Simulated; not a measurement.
**MnGe: Hubbard U from linear response**

Aim: a Hubbard U for Mn in MnGe from linear response, and how it converges.

Method: functionals named at each step; plane waves, collinear spin, no spin–orbit coupling.

## Step 1: Starting point

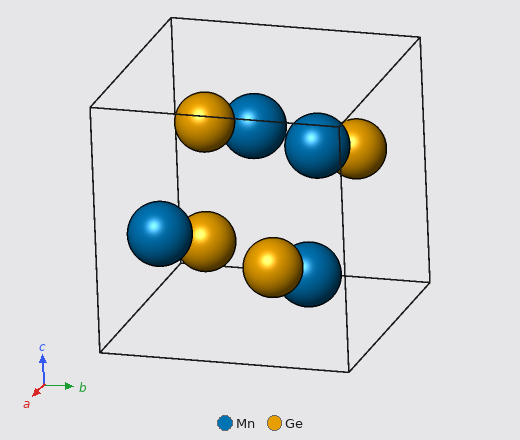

Start, viewed slightly off an axis; manganese blue, germanium orange.

The cell comes from a database of computed structures, and need not be the one that the compound takes in experiment.

## Step 2: The reference order

The response depends on the magnetic state, so a state is chosen first.

2 starts were run under PBE; the lowest per atom is taken, and its run is shown. Energies are taken at zero occupation width. All starts end ferromagnetic.

File input.yaml:

```yaml
crystal:
  lattice:
    - [4.72500306, 0.0, 0.0]
    - [0.0, 4.72500306, 0.0]
    - [0.0, 0.0, 4.72500306]
  atoms:
    - { symbol: Mn, position: [0.63711182, 0.13711182, 0.36288818], spin: 3.5 }
    - { symbol: Mn, position: [0.13711182, 0.36288818, 0.63711182], spin: 3.5 }
    - { symbol: Mn, position: [0.36288818, 0.63711182, 0.13711182], spin: 3.5 }
    - { symbol: Mn, position: [0.86288818, 0.86288818, 0.86288818], spin: 3.5 }
    - { symbol: Ge, position: [0.34236337, 0.84236337, 0.65763663] }
    - { symbol: Ge, position: [0.84236337, 0.65763663, 0.34236337] }
    - { symbol: Ge, position: [0.65763663, 0.34236337, 0.84236337] }
    - { symbol: Ge, position: [0.15763663, 0.15763663, 0.15763663] }
magnetization:
  spin_polarized: true
kpoints:
  mp_grid: { grid: [7, 7, 7] }
hamiltonian:
  xc: pbe
scf:
  occupations: { method: fermi_dirac, width: 0.09 }
output:
  eigenvalues: true
```

The run is started by

```bash
> dft run input.yaml --threads 4 --pin off --max-ram 14336MiB --backend cpu --events-out ev --progress --plain --runs-dir out
```

Numbers of over 12 decimals in the logs are rounded to 6 here.

What it wrote:

```text
Engine: dft, aarch64-unknown-linux-gnu
Pseudopotentials: kind: paw
Pseudopotential: Mn, paw, valence charge 15, recommended cutoff 420 eV (normal), Mn.paw
Pseudopotential: Ge, paw, valence charge 14, recommended cutoff 420 eV (normal), Ge.paw
Functional definition: PBE
  parameter kappa = 0.804
  parameter beta = 0.066725
  exchange = pbe_x(kappa = kappa, mu = beta*pi^2/3)
  correlation = pbe_c(beta = beta)
Crystal: 8 atoms, lattice volume = 105.489 Å³
Basis set: ecut = 420 eV, 2103 PW (Γ)
Bands: 78, of which v1, the nominal top of the filled ones, is band 58 counted from 1 (57 counted from 0)
Symmetry: 12 space group operations
Space group: P213 (ITA 198), of the structure as read, at distance tolerance 4.7e-5 Å
Magnetic group: BNS 198.9 (UNI 1511), of the structure as read, at distance tolerance 4.7e-5 Å
k-points: 24 of 343 (time reversal used)
Non-local potential: Mn, projectors of the file, l = 0: 3, l = 1: 2, l = 2: 3, l = 3: 1
Non-local potential: Ge, projectors of the file, l = 0: 2, l = 1: 2, l = 2: 3, l = 3: 1
PAW form: soft (Blöchl's): semilocal exchange-correlation on the pseudo side does not see the compensation charge
PAW one-centre angular grid: Mn, 590 points (default); XC on 64 Gauss nodes
PAW one-centre angular grid: Ge, 590 points (default); XC on 64 Gauss nodes
Initial density: superposition of atomic densities (chi_scale 0.1, normalization cell)
Starting moments: Σ|m| = 14 μB on 4 of 8 sites
Initial wavefunctions: pseudopotential atomic-orbital guess
Functional: x = pbe(κ = 0.804, μ = 0.219515), c = pbe(β = 0.066725)
[...]
SCF converged after 13 iterations
Magnetization: 7.6356 μB (61.8178 up, 54.1822 down)
Absolute magnetization: 9.0705 μB (∫|ρ↑−ρ↓|, with the PAW one-centre terms)
Spin contamination: 0.2495 ħ² per cell (⟨S²⟩ above its minimum at these occupations)
Per-site moments (μB) at R_I (Å): [(1.999869, 0.995035), (1.999869, 0.995035), (1.999869, 0.995035), (1.999869, 0.995035), (-0.092397, 0.995035), (-0.092397, 0.995035), (-0.092397, 0.995035), (-0.092397, 0.995035)]
Free energy (F): -32776.188733 eV
Harris-Foulkes:  -32776.188733 eV  (|F-HF|=4.65e-9)
Internal energy: -32776.063910 eV  (E = F + TS)
E sigma→0 (E₀):  -32776.126321 eV
Entropy (-TS):   -0.124823 eV (-15.603 meV/atom)
Fermi energy:    16.565253 eV
--- Per-component energies (eV) ---
  E_band       = -995.914651
  E_kinetic    = 1687.117465
  E_local      = -14637.036749  (includes V_loc(G=0)·N_el)
  E_nonlocal   = 2645.623322
  E_hartree    = 6309.898024
  E_xc         = -765.369994
  E_vxc        = -852.211678  (∫ρ·V_xc dr)
  E_paw        = -13286.929584  (= ΣΔE_a)
  E_vpaw       = -2459.197284  (= ΣTr[D̂ρ^β])
  E_aug_tail   = 0.001202  (compensation charges beyond the density's cutoff)
  E_ewald      = -14729.367597
  E_smearing   = -0.124823  (= −TS)
  E_closure    = 0.000000  (closes the sum)
  Σ components = -32776.188733   (vs F -32776.188733, Δ=0.00e0)
--- Band table (eV; the first three rows and the last of 48) ---
  k-point 0 ↑: bands = [... 54 lower, 14.6214, 15.7651, 15.7651, 15.7651, 15.7696, 15.7696, 16.4718, 16.4718, ... 16 higher]
  k-point 1 ↑: bands = [... 54 lower, 14.7657, 15.5861, 15.5969, 15.7352, 15.7841, 16.0003, 16.3224, 16.4324, ... 16 higher]
  k-point 2 ↑: bands = [... 54 lower, 14.7954, 15.2641, 15.5037, 15.6478, 15.8316, 16.0097, 16.2218, 16.3257, ... 16 higher]
  k-point 23 ↓: bands = [... 54 lower, 17.1263, 17.1704, 17.2233, 17.2833, 17.3206, 17.3581, 18.0745, 18.0767, ... 16 higher]
```

The job ended after 43 s (4 threads of Arm Neoverse V1, shared host; peak memory 1.4 GiB; 2.8 min of CPU time).

The column dr2 measures how far the density is from self-consistency, as an energy; F and HF (Harris–Foulkes) agree once it is small.

| start | atoms | final state | energy (meV an atom) |
| --- | --- | --- | --- |
| parallel ++++ | 8 | ferromagnetic | 0.0 |
| compensated ++−− | 8 | ferromagnetic | 0.0 |

Spin moment in the sphere by atom:

| atom | spin moment in the sphere (μB) |
| --- | --- |
| Mn1 | 2.00 |
| Mn2 | 2.00 |
| Mn3 | 2.00 |
| Mn4 | 2.00 |
| Ge5 | -0.09 |
| Ge6 | -0.09 |
| Ge7 | -0.09 |
| Ge8 | -0.09 |

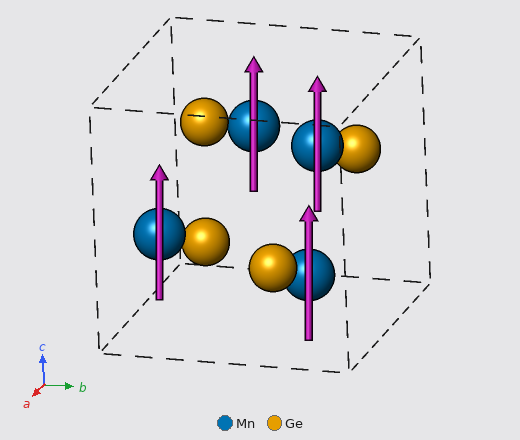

Spin moment in the sphere as arrows, the longest 2.00 μB. Up and down stand for the sign. Arrows give size and sign along the axis of quantisation, drawn up and down the page.

Spin density of the compensated ++−− start:

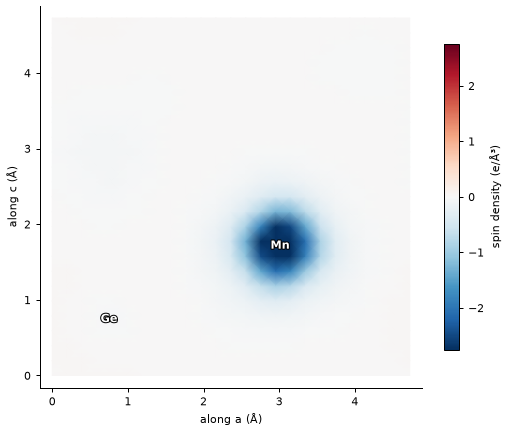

Spin density in the ac plane at fractional y = 0.137, with atoms of Mn and Ge within 0.2 Å of it.

## Step 3: PBE

A run without U, to see what the plain functional makes of this start.

File input.yaml:

```yaml
crystal:
  lattice:
    - [4.72500306, 0.0, 0.0]
    - [0.0, 4.72500306, 0.0]
    - [0.0, 0.0, 4.72500306]
  atoms:
    - { symbol: Mn, position: [0.63711182, 0.13711182, 0.36288818], spin: 2.2 }
    - { symbol: Mn, position: [0.13711182, 0.36288818, 0.63711182], spin: 2.2 }
    - { symbol: Mn, position: [0.36288818, 0.63711182, 0.13711182], spin: 2.2 }
    - { symbol: Mn, position: [0.86288818, 0.86288818, 0.86288818], spin: 2.2 }
    - { symbol: Ge, position: [0.34236337, 0.84236337, 0.65763663] }
    - { symbol: Ge, position: [0.84236337, 0.65763663, 0.34236337] }
    - { symbol: Ge, position: [0.65763663, 0.34236337, 0.84236337] }
    - { symbol: Ge, position: [0.15763663, 0.15763663, 0.15763663] }
magnetization:
  spin_polarized: true
kpoints:
  mp_grid: { grid: [7, 7, 7] }
hamiltonian:
  xc: pbe
scf:
  occupations: { method: fermi_dirac, width: 0.1 }
output:
  eigenvalues: true
```

What it wrote:

```text
[...]
Crystal: 8 atoms, lattice volume = 105.489 Å³
Basis set: ecut = 420 eV, 2103 PW (Γ)
Bands: 75, of which v1, the nominal top of the filled ones, is band 58 counted from 1 (57 counted from 0)
Symmetry: 12 space group operations
[...]
k-points: 24 of 343 (time reversal used)
[...]
Starting moments: Σ|m| = 8.8 μB on 4 of 8 sites
[...]
SCF iter   1: F=—  HF=-32774.145088 eV  |F-HF|=—  |Δ(HF+E_count)|=         —  Δρ=5.37e-2 (↑5.37e-2 ↓2.34e-2)  dr2=3.70e0  dr2_m=5.42e-1  M=6.461 μB ∫|m|=7.403 μB  β_m=0.30  ethr=3.10e-3  ⟨swp⟩=4.6  Hψ=10873  notcnv=0  defer=32
[...]
SCF iter  15: F=-32776.203682 eV  HF=-32776.203682 eV  |F-HF|=6.18e-10  |Δ(HF+E_count)|=  2.04e-10  Δρ=4.47e-7 (↑4.47e-7 ↓3.41e-7)  dr2=7.34e-10  dr2_m=3.54e-12  M=7.566 μB ∫|m|=8.999 μB  ethr=1.92e-11  ⟨swp⟩=6.3  Hψ=10913  notcnv=0
SCF 1 converged in 15 iterations: F = -32776.203682 eV  dr2 = 7.34e-10
[...]
SCF converged after 15 iterations
Magnetization: 7.5661 μB (61.7831 up, 54.2169 down)
Absolute magnetization: 8.9929 μB (∫|ρ↑−ρ↓|, with the PAW one-centre terms)
[...]
Per-site moments (μB) at R_I (Å): [(1.982436, 0.995035), (1.982436, 0.995035), (1.982436, 0.995035), (1.982436, 0.995035), (-0.091807, 0.995035), (-0.091807, 0.995035), (-0.091807, 0.995035), (-0.091807, 0.995035)]
Free energy (F): -32776.203682 eV
[...]
Internal energy: -32776.043267 eV  (E = F + TS)
E sigma→0 (E₀):  -32776.123474 eV
Entropy (-TS):   -0.160415 eV (-20.052 meV/atom)
Fermi energy:    16.566719 eV
[...]
--- Band table (eV; the first three rows and the last of 48) ---
  k-point 0 ↑: bands = [... 54 lower, 14.6252, 15.7702, 15.7702, 15.7702, 15.7744, 15.7744, 16.4788, 16.4788, ... 13 higher]
  k-point 1 ↑: bands = [... 54 lower, 14.7695, 15.5915, 15.6020, 15.7401, 15.7890, 16.0056, 16.3294, 16.4395, ... 13 higher]
  k-point 2 ↑: bands = [... 54 lower, 14.7994, 15.2701, 15.5090, 15.6527, 15.8365, 16.0161, 16.2281, 16.3330, ... 13 higher]
  k-point 23 ↓: bands = [... 54 lower, 17.1168, 17.1617, 17.2145, 17.2735, 17.3116, 17.3482, 18.0628, 18.0648, ... 13 higher]
```

It took 20 s on 4 threads; peak memory 0.62 GiB; 76 s of CPU time.

Numbers from this step:

| Quantity | Value |
| --- | --- |
| magnetization | 7.566 μB |
| final state | ferromagnetic |
| largest moment | 1.982 μB |

## Step 4: PBE, one cell

The cheapest recipe shifts the site in the one cell.

input.yaml: that of step 3 with these lines changed.

```diff
@@ -17,5 +17,8 @@
 kpoints:
-  mp_grid: { grid: [7, 7, 7] }
+  mp_grid: { grid: [6, 6, 6] }
 hamiltonian:
   xc: pbe
+  hubbard:
+    sites: [{ species: Mn, l: d, u_eff: linear-response }]
+    projectors: ortho-atomic
 scf:
```

What it wrote:

```text
[...]
davidson cushion auto → off  (block headroom 12 ≥ Hubbard manifold empty extent 10; pin scf.eigensolver.cushion to override)
LR-U cycle 1: input U_eff = [0.000, 0.000, 0.000, 0.000] eV
Crystal: 8 atoms, lattice volume = 105.489 Å³
Basis set: ecut = 420 eV, 2103 PW (Γ)
Bands: 75, of which v1, the nominal top of the filled ones, is band 58 counted from 1 (57 counted from 0)
Symmetry: 12 space group operations
[...]
k-points: 24 of 216 (time reversal used)
[...]
Starting moments: Σ|m| = 8.8 μB on 4 of 8 sites
[...]
SCF iter   6: F=—  HF=-32776.193125 eV  |F-HF|=—  |Δ(HF+E_count)|=   6.32e-3  Δρ=5.23e-4 (↑5.23e-4 ↓3.16e-4)  dr2=3.00e-4  dr2_m=8.76e-5  M=7.496 μB ∫|m|=8.911 μB  β_m=0.30  ethr=7.11e-6  ⟨swp⟩=3.0  Hψ=8301  notcnv=0  defer=2
[...]
spin-set hold released at iteration 6 (site moments contracting): the magnetisation degrees of freedom join the quasi-Newton model from the next iteration; the mixer history was flushed
SCF iter   7: F=—  HF=-32776.198390 eV  |F-HF|=—  |Δ(HF+E_count)|=   5.26e-3  Δρ=7.78e-4 (↑7.78e-4 ↓3.15e-4)  dr2=6.71e-4  dr2_m=1.56e-4  M=7.503 μB ∫|m|=8.921 μB  β_m=0.64  ethr=2.59e-7  ⟨swp⟩=4.0  Hψ=9651  notcnv=0  defer=1
[...]
SCF iter  17: F=-32776.204747 eV  HF=-32776.204747 eV  |F-HF|=0.00e0  |Δ(HF+E_count)|=  3.64e-11  Δρ=3.56e-8 (↑2.21e-8 ↓3.56e-8)  dr2=2.39e-12  dr2_m=2.20e-13  M=7.534 μB ∫|m|=8.969 μB  ethr=1.96e-12 (applied; sched 1.00e-12)  ⟨swp⟩=2.1  Hψ=6510  notcnv=0
SCF 1 converged in 17 iterations: F = -32776.204747 eV  dr2 = 2.39e-12
[...]
Symmetry: 3 space group operations
k-points: 40 of 216 (time reversal used)
[...]
SCF 2 converged in 15 iterations: F = -32776.128534 eV  dr2 = 1.59e-12
[...]
LR-U cycle 1: largest |computed − input| of the U and V asked for = 4.5022 eV
LR-U result after 1 cycle(s), on one cell, whose images are shifted too, at d_alpha = 0.0125 eV:
  orbit [0, 1, 2, 3]: n₀ = 6.0982, χ₀ = -1.2438 eV⁻¹, χ = -0.1883 eV⁻¹, U = 4.502 eV (written back: yes)
Signs of the perturbation — each orbit's converged response is one sign's alone; on orbit [0, 1, 2, 3], the minus sign is not solved: the plus sign's trace and free energy read its response alike
[...]
SCF 3 converged in 16 iterations: F = -32762.962135 eV  dr2 = 1.11e-8
[...]
SCF converged after 16 iterations
Magnetization: 13.1198 μB (64.5599 up, 51.4401 down)
Absolute magnetization: 15.8276 μB (∫|ρ↑−ρ↓|, with the PAW one-centre terms)
[...]
Per-site moments (μB) at R_I (Å): [(3.473548, 0.995035), (3.473548, 0.995035), (3.473548, 0.995035), (3.473548, 0.995035), (-0.177044, 0.995035), (-0.177044, 0.995035), (-0.177044, 0.995035), (-0.177044, 0.995035)]
Free energy (F): -32762.962135 eV
[...]
Internal energy: -32762.807344 eV  (E = F + TS)
E sigma→0 (E₀):  -32762.884740 eV
Entropy (-TS):   -0.154791 eV (-19.349 meV/atom)
Fermi energy:    17.251594 eV
[...]
--- Band table (eV; the first three rows and the last of 48) ---
  k-point 0 ↑: bands = [... 54 lower, 12.5153, 13.2319, 13.2319, 13.9881, 13.9881, 13.9881, 14.5295, 14.5295, ... 13 higher]
  k-point 1 ↑: bands = [... 54 lower, 12.7141, 13.1797, 13.2170, 13.4356, 13.8808, 13.9502, 14.4597, 14.5055, ... 13 higher]
  k-point 2 ↑: bands = [... 54 lower, 12.8996, 12.9864, 13.0801, 13.3389, 13.5377, 13.8265, 14.2975, 14.4699, ... 13 higher]
  k-point 23 ↓: bands = [... 54 lower, 19.0445, 19.0445, 19.2717, 19.2717, 19.2717, 19.2717, 20.1762, 20.1762, ... 13 higher]
Occupation matrices written to <dir>
```

Run time: 86 s. Hardware: 4 threads; peak memory 0.95 GiB; 5.6 min of CPU time.

The response of each shell:

| site | electrons | χ₀ (1/eV) | χ (1/eV) | U (eV) |
| --- | --- | --- | --- | --- |
| Mn1 and 3 alike | 6.098 | -1.244 | -0.1883 | 4.50 |

For Mn1 the on-site elements alone give 1/χ₀ − 1/χ = 4.51 eV, the inverses of the full matrices 4.34 eV, and the program reports 4.50 eV, after an interpolation towards a dense mesh that it makes on unshifted meshes and on single cells of several shells. The state, moments and gap printed next belong to the closing SCF at this U.

Numbers from this step:

- magnetization: 13.12 μB
- final state: ferromagnetic
- largest moment: 3.474 μB

U on Mn is 4.50 eV. All images of the site are shifted together here, so the value is not converged.

## Step 5: PBE, q-mesh 2×2×2

A mesh of wavevectors stands for a supercell in which the shifted site is farther from its images.

input.yaml: that of step 4 with these lines changed.

```diff
@@ -23,2 +23,3 @@
     projectors: ortho-atomic
+    lr: { qmesh: [2, 2, 2] }
 scf:
```

What it wrote:

```text
[...]
LR-U cycle 1: input U_eff = [0.000, 0.000, 0.000, 0.000] eV
Crystal: 8 atoms, lattice volume = 105.489 Å³
Basis set: ecut = 420 eV, 2103 PW (Γ)
Bands: 75, of which v1, the nominal top of the filled ones, is band 58 counted from 1 (57 counted from 0)
Symmetry: 12 space group operations
[...]
k-points: 24 of 216 (time reversal used)
[...]
Starting moments: Σ|m| = 8.8 μB on 4 of 8 sites
[...]
SCF iter  17: F=-32776.204747 eV  HF=-32776.204747 eV  |F-HF|=0.00e0  |Δ(HF+E_count)|=  3.64e-11  Δρ=3.56e-8 (↑2.21e-8 ↓3.56e-8)  dr2=2.39e-12  dr2_m=2.20e-13  M=7.534 μB ∫|m|=8.969 μB  ethr=1.96e-12 (applied; sched 1.00e-12)  ⟨swp⟩=2.1  Hψ=6510  notcnv=0
SCF 1 converged in 17 iterations: F = -32776.204747 eV  dr2 = 2.39e-12
[...]
LR-U reference ψ shed before the perturbed-orbit SCFs — 0.11 GiB of wavefunction and exchange-operator storage released
NSCF: frozen V_eff on 24 k-points
[...]
DFPT response loops at q = (0, 0, -0.5) (fractional): preconditioner auto → Kerker (q_TF=auto, 2.772 Å⁻¹) (partly filled bands, converged f_vac=0.000); β = 1.00, the filter's whole step (`scf.mixing.beta` (0.30) is not read by the response loops under this deck's `scf.mixing.preconditioner`; to damp them name `kerker` or `kerker_dos`, under which they read `scf.mixing.beta`, and type it under 1.00, their step now; both keys bind the ground state too); Broyden in place of MSR1
[...]
LR-U cycle 1: largest |computed − input| of the U and V asked for = 4.7111 eV
LR-U result after 1 cycle(s), on the 2×2×2 q mesh at shift [0, 0, 0]:
[...]
q = [0.0000, 0.0000, 0.0000], weight 0.1250: sites [0] shifted on 40 pairs of k-points with 75 bands, 9 passes, the loops' stops and last bands leave some 8.2e-5 eV⁻¹ in χ
[...]
SCF 2 converged in 16 iterations: F = -32762.533857 eV  dr2 = 1.74e-8
[...]
SCF converged after 16 iterations
Magnetization: 13.3360 μB (64.6680 up, 51.3320 down)
Absolute magnetization: 16.0291 μB (∫|ρ↑−ρ↓|, with the PAW one-centre terms)
[...]
Per-site moments (μB) at R_I (Å): [(3.521145, 0.995035), (3.521145, 0.995035), (3.521145, 0.995035), (3.521145, 0.995035), (-0.176887, 0.995035), (-0.176887, 0.995035), (-0.176887, 0.995035), (-0.176887, 0.995035)]
Free energy (F): -32762.533857 eV
[...]
Internal energy: -32762.384184 eV  (E = F + TS)
E sigma→0 (E₀):  -32762.459021 eV
Entropy (-TS):   -0.149673 eV (-18.709 meV/atom)
Fermi energy:    17.307180 eV
[...]
--- Band table (eV; the first three rows and the last of 48) ---
  k-point 0 ↑: bands = [... 54 lower, 12.3816, 13.0758, 13.0758, 13.8987, 13.8987, 13.8987, 14.4372, 14.4372, ... 13 higher]
  k-point 1 ↑: bands = [... 54 lower, 12.5814, 13.0241, 13.0619, 13.3158, 13.7992, 13.8508, 14.3696, 14.4179, ... 13 higher]
  k-point 2 ↑: bands = [... 54 lower, 12.7623, 12.8444, 12.9260, 13.2184, 13.4520, 13.7339, 14.2172, 14.3857, ... 13 higher]
  k-point 23 ↓: bands = [... 54 lower, 19.1450, 19.1450, 19.3374, 19.3374, 19.3374, 19.3374, 20.2863, 20.2863, ... 13 higher]
Occupation matrices written to <dir>
```

Run time: 10 min. Hardware: 4 threads; peak memory 2.9 GiB; 39 min of CPU time.

Bare and screened response, and U:

| site | electrons | χ₀ (1/eV) | χ (1/eV) | U (eV) |
| --- | --- | --- | --- | --- |
| Mn1 and 3 alike | 6.098 | -1.455 | -0.1875 | 4.71 |

For Mn1 the on-site elements alone give 1/χ₀ − 1/χ = 4.65 eV, the inverses of the full matrices 4.68 eV, and the program reports 4.71 eV, after an interpolation towards a dense mesh that it makes on unshifted meshes and on single cells of several shells. The state, moments and gap printed next belong to the closing SCF at this U.

Numbers from this step:

```
magnetization  : 13.34 μB
final state    : ferromagnetic
largest moment : 3.521 μB
```

U on Mn is 4.71 eV here against 4.50 eV (+5 %) in the run that differs in the way the response is sampled alone (PBE, one cell), at 7.1 times its CPU time.

## Step 6: PBE, shifted q-mesh 2×2×2

A mesh of wavevectors stands for a supercell in which the shifted site is farther from its images; shifted off q = 0, it leaves out the wavevector at which all images move together.

input.yaml: that of step 5 with these lines changed.

```diff
@@ -17,3 +17,3 @@
 kpoints:
-  mp_grid: { grid: [6, 6, 6] }
+  mp_grid: { grid: [8, 8, 8] }
 hamiltonian:
@@ -23,3 +23,3 @@
     projectors: ortho-atomic
-    lr: { qmesh: [2, 2, 2] }
+    lr: { qmesh: [2, 2, 2], qmesh_shift: [0.5, 0.5, 0.5] }
 scf:
```

What it wrote:

```text
[...]
LR-U cycle 1: input U_eff = [0.000, 0.000, 0.000, 0.000] eV
Crystal: 8 atoms, lattice volume = 105.489 Å³
Basis set: ecut = 420 eV, 2103 PW (Γ)
Bands: 75, of which v1, the nominal top of the filled ones, is band 58 counted from 1 (57 counted from 0)
Symmetry: 12 space group operations
[...]
k-points: 45 of 512 (time reversal used)
[...]
k-point 1 ↑: bands = [... 54 lower, 12.5065, 13.0338, 13.0622, 13.4168, 13.8315, 13.8961, 14.3912, 14.4157, ... 13 higher]
  k-point 2 ↑: bands = [... 54 lower, 12.7222, 12.9595, 12.9633, 13.1895, 13.6798, 13.7334, 14.2887, 14.4007, ... 13 higher]
  k-point 44 ↓: bands = [... 54 lower, 19.1481, 19.1481, 19.3424, 19.3424, 19.3424, 19.3424, 20.2889, 20.2889, ... 13 higher]
Occupation matrices written to <dir>
[key lines of the parts left out:]
SCF converged after 16 iterations
Magnetization: 13.3430 μB (64.6715 up, 51.3285 down)
Free energy (F): -32762.491137 eV
Fermi energy:    17.309013 eV
```

Elapsed: 36 min, on 4 threads; peak memory 8.7 GiB; 2.4 h of CPU time.

Bare and screened response, and U:

| site | electrons | χ₀ (1/eV) | χ (1/eV) | U (eV) |
| --- | --- | --- | --- | --- |
| Mn1 and 3 alike | 6.098 | -1.486 | -0.1879 | 4.73 |

For Mn1 the on-site elements alone give 1/χ₀ − 1/χ = 4.65 eV, the inverses of the full matrices 4.73 eV, and the program reports 4.73 eV. The state, moments and gap printed next belong to the closing SCF at this U.

Numbers from this step:

```yaml
magnetization: 13.34 μB
final_state: ferromagnetic
largest_moment: 3.523 μB
```

U on Mn is 4.73 eV here against 4.71 eV (+0.4 %) in the run that differs in the way the response is sampled and in its k-mesh (PBE, q-mesh 2×2×2), at 3.6 times its CPU time. Only one of the two values carries the program's interpolation, which is part of the difference.

(Continued in part 2 of 2.)

[Logs and program files are shortened in this print: banners, set-up blocks, solver, clock and traceback lines can be left out without a mark of their own.]

[Logs are printed without paths, hosts, clocks, repeated set-up lines and the standing remarks that a program may print on its own settings, such as how far it seeks lower states.]

[Hosts, paths, dates, database ids (printed as entryN), source tags and the programs' standing remarks are cut or masked in the printed files.]

[Where a cell is said to come from a database of computed structures, the database is the Materials Project.]
